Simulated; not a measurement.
# Photoemission and inverse photoemission of CsPbBr₃

CsPbBr₃ in the cubic space group Pm3̄m; a = 5.870 Å. Calculated with the r²SCAN functional (a plane-wave cutoff of 500 eV and 4 × 4 × 4 k-points); the density of states was taken on 8 × 8 × 8 k-points. Each shell's density of states is weighted with its atomic cross section and its angular factor (unpolarised light, analyser at 45°) and broadened (Gaussian of 0.35 eV, Lorentzian of 0.1 eV growing by 0.05 eV per eV of depth). The inverse spectrum is the broadened density of empty states without matrix elements.

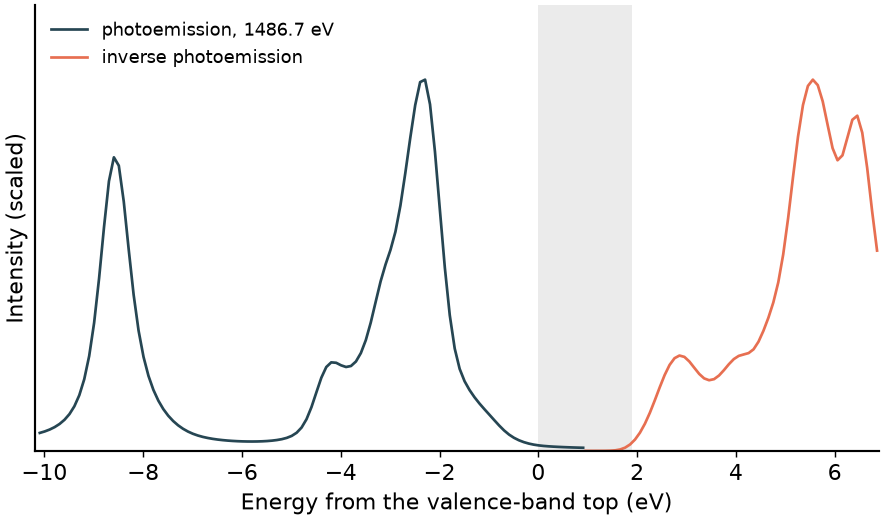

The levels leave a gap of 1.9 eV (shaded). Read at a tenth of each curve's maximum in the plot, the two spectra stand 3.3 eV apart: the photoemission edge lies 1.0 eV below the highest filled state and the inverse spectrum sets in 0.4 eV above the lowest empty state, since few states lie there. By the density of states the highest filled states are mostly Br 4p (65 %) with Pb 6s (26 %); the lowest empty ones are mostly Pb 6p (75 %).

r²SCAN as a rule gives too small a gap. Spin–orbit coupling is left out. It splits the 6p states of Pb by over 1 eV, which narrows such gaps, often by several tenths of an eV. The Pb 5d level splits in two as well.

Cost of the run (SCF, bands and DOS, r2SCAN, CsPbBr3, 5 atoms, k-mesh 4×4×4, cutoff 500 eV, dense mesh 8×8×8): 38 s of wall time on 2 threads of Arm Neoverse V2, shared host.
